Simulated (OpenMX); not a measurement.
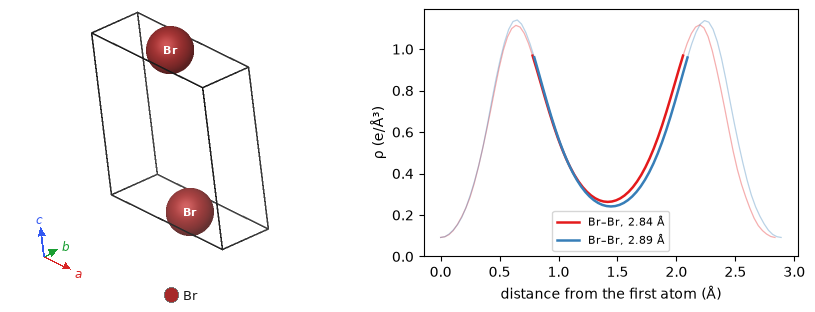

Figure 1: Br. Valence electron density along straight lines between neighbouring atoms. Thin, pale parts lie inside the atomic spheres. The structure is drawn too.

Space group P-1; a structure from a database of computed crystals, not necessarily the ambient phase; changed on purpose from its base cell (cell strained at random at fixed volume).

These are results of OpenMX Kohn-Sham DFT of a periodic cell, PBE, OpenMX 2013 PBE set (OpenMX 3.8.5), not measurements.

In a pseudopotential calculation such maps are meaningful between the atoms, not at the nuclei.

What can be read from the curves?

Br–Br (2.84 Å): the density is about 0.26 e/Å³ at the midpoint.
Br–Br (2.89 Å): ρ is about 0.24 e/Å³ halfway.

The PBE single point behind this took 57 s (wall time) on one thread of Arm Neoverse V1. Command: `openmx Br.dat -nt 1 > Br.std`. The host was shared with other jobs, which can slow a run.
